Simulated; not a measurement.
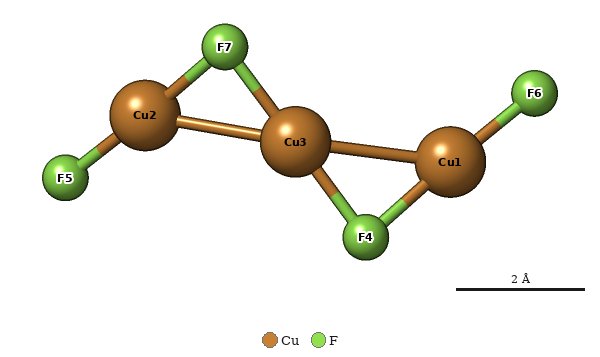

Fig. 1: The structure (ball-and-stick view, seen on its broad side; atoms are numbered from 1 in the order of the input). Sticks mark near contacts.

## Single-point calculation, with input and output: Cu₃F₄ (charge −1)

- system: Cu₃F₄, charge −1
- method: RKS wB97X-V/def2-mTZVPP

The geometry comes from this level: r2SCAN-D4/def2-SVPD. Figures and captions count atoms from 1; the log counts them from 0 in places.

Input
```yaml
crystal:
  periodic: [false, false, false]
  atoms:
    - {symbol: Cu, position_ang: [0.424482, -1.666746, 1.720567]}
    - {symbol: Cu, position_ang: [-0.301105, 1.554595, -1.846752]}
    - {symbol: Cu, position_ang: [-0.308704, 0.279532, 0.315456]}
    - {symbol: F, position_ang: [-1.195892, -1.247106, 0.913022]}
    - {symbol: F, position_ang: [-1.056191, 1.321082, -3.437274]}
    - {symbol: F, position_ang: [1.935588, -2.117997, 2.536805]}
    - {symbol: F, position_ang: [0.501834, 1.876630, -0.201823]}
basis:
  gaussian: {orbitals: def2-mTZVPP, fitting: {mean_field: def2-universal-jkfit}}
total_charge: -1
hamiltonian: {xc: {name: wB97X-V}}
scf: {lower_state_search: off}
output: {forces: true}
```

Run on 4 threads of Arm Neoverse V2, 23 GiB of memory available, shared host.

Command:
```bash
dft run in.yaml --threads 4 --pin off --events-out ev --progress --plain --max-ram 4787MiB
```

What the program printed
```
Functional definition: wB97X-V
  name "wB97X-V"
  cite "Mardirossian & Head-Gordon, Phys. Chem. Chem. Phys. 16, 9904 (2014) doi:10.1039/C3CP54374A"
  cite "Becke, J. Chem. Phys. 107, 8554 (1997) doi:10.1063/1.475007"
  cite "Vydrov & Van Voorhis, J. Chem. Phys. 133, 244103 (2010) doi:10.1063/1.3521275"
  parameter omega = 0.3/bohr
  parameter cx = 0.167
  parameter cx1 = 0.603
  parameter cx2 = 1.194
  parameter css0 = 0.556
  parameter css1 = -0.257
  parameter cos0 = 1.219
  parameter cos1 = -1.850
  parameter b = 6.0
  parameter c = 0.01
  exchange = spin_sum(e_x_unif_sr(omega)*poly(b97_u_x, 1 - cx, cx1, cx2)) + cx*exact_x_sr(omega) + exact_x_lr(omega)
  correlation = spin_sum(e_c_pw_same_spin*poly(b97_u_same, css0, css1))
      + integral(e_c_pw_opposite_spin*poly(b97_u_opposite, cos0, cos1)) + vv10(b, c)
these checks for a lower state are left out or cut short: stability, starts, cluster_reference, orbital_swaps, neighbouring_geometries, increment
1100 factors; integrals over basis functions are off by at most 1.6e0 eV
1100 factors; integrals over basis functions are off by at most 3.9e-6 eV
mean field evaluation 1: about -144781.8443 eV, gradient 4.1e1 eV
mean field evaluation 2: about -144781.8984 eV, gradient 5.9e1 eV
mean field evaluation 4: about -144785.5654 eV, gradient 9.4e0 eV
mean field evaluation 8: about -144785.6695 eV, gradient 3.5e-1 eV
mean field evaluation 16: about -144785.6819 eV, gradient 3.4e-3 eV
mean field -144785.68193152 eV, -5320.7756717232 hartree, gradient 3.6e-6 eV, S^2 0.000000; 0 other end points of the search recorded, 0 dependent functions left out
the calculation of the forces begins
reference -144785.68192783 eV, -5320.7756715878 hartree; 62, 62 occupied and 133, 133 virtual orbitals, 1100 factors
Total energy: -144785.68192783 eV, -5320.7756715878 hartree
Atom 0 at     0.424482    -1.666746     1.720567 Å, force     0.074026    -0.342475     0.250220 eV/Å
Atom 1 at    -0.301105     1.554595    -1.846752 Å, force     0.015034     0.260582    -0.346062 eV/Å
Atom 2 at    -0.308704     0.279532     0.315456 Å, force    -0.119220     0.111084     0.123089 eV/Å
Atom 3 at    -1.195892    -1.247106     0.913022 Å, force    -0.115126    -0.028230    -0.035212 eV/Å
Atom 4 at    -1.056191     1.321082    -3.437274 Å, force    -0.063671    -0.032344    -0.124547 eV/Å
Atom 5 at     1.935588    -2.117997     2.536805 Å, force     0.133679    -0.028792     0.060742 eV/Å
Atom 6 at     0.501834     1.876630    -0.201823 Å, force     0.075278     0.060174     0.071771 eV/Å
Dipole moment:    -0.329325     0.298111     0.337071 e Å
Checks for a lower state left out: stability, starts, cluster_reference, orbital_swaps, neighbouring_geometries, increment
```

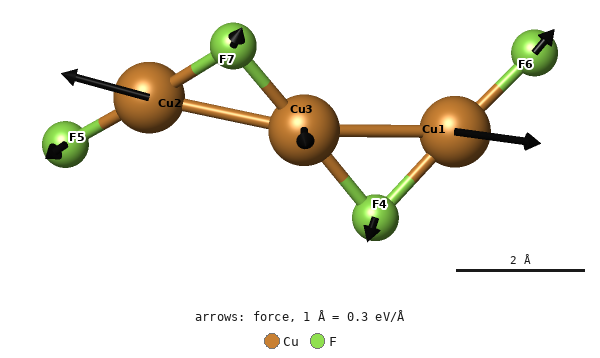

Fig. 2: Forces on the atoms as black arrows (ball-and-stick view, seen at a tilt; atoms are numbered from 1 in the order of the input). The largest act on Cu1, Cu2 (0.43 eV/Å); Cu3 (0.20 eV/Å); F6 (0.15 eV/Å); F5 (0.14 eV/Å). The geometry is not a stationary point of this energy.

Key numbers

```csv
quantity,value
outcome,converged
total energy,−144785.6819 eV
largest force (length of the vector),0.433 eV/Å
wall time,8.5 s (CPU time 32 s)
peak memory,0.78 GiB
```
